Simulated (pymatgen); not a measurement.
# Sr₄Br₆O in two crystal structures

Sr₄Br₆O is shown here in two structures: hexagonal P6₃mc with a = 9.909 Å and c = 7.604 Å, and tetragonal P4₂/nmc with a = 9.746 Å and c = 7.358 Å; both cells were computed by DFT. Both are simulations from the crystal structure: X-rays of 1.2304 Å, from 2° to 30°, kinematic theory, the atoms at rest. Lines under 2 % of the strongest are left out.

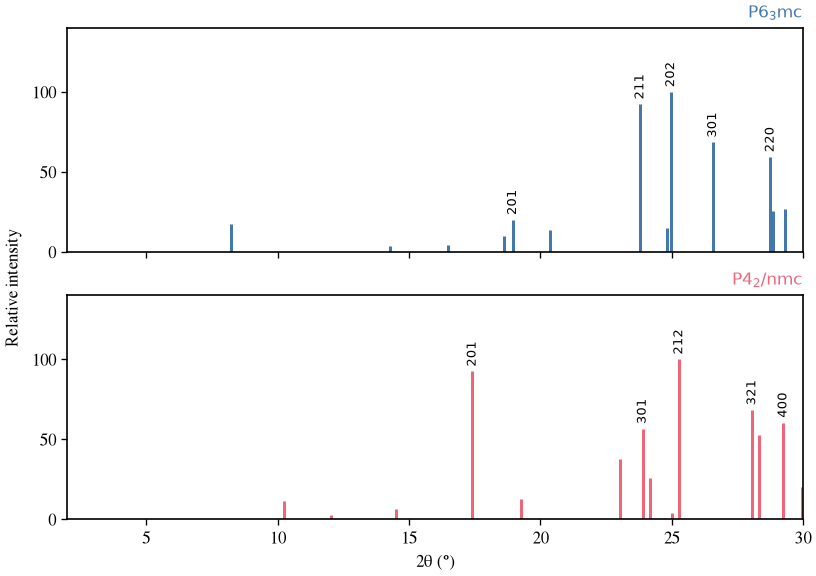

A line at 26.57° (68 %) points to P6₃mc: P4₂/nmc has none within 0.6° of it. A line at 17.42° (92 %) points to P4₂/nmc: P6₃mc has none within 0.6° of it. The P6₃mc form takes 29.4 Å³ an atom, the P4₂/nmc form 31.8 Å³. The simulation doesn't tell which of the two is stable.

Run times and hardware (pymatgen, X-ray powder pattern, Sr4Br6O): 2 runs, 1 s each, on 1 thread of Intel Xeon 6975P-C (Granite Rapids), shared host.
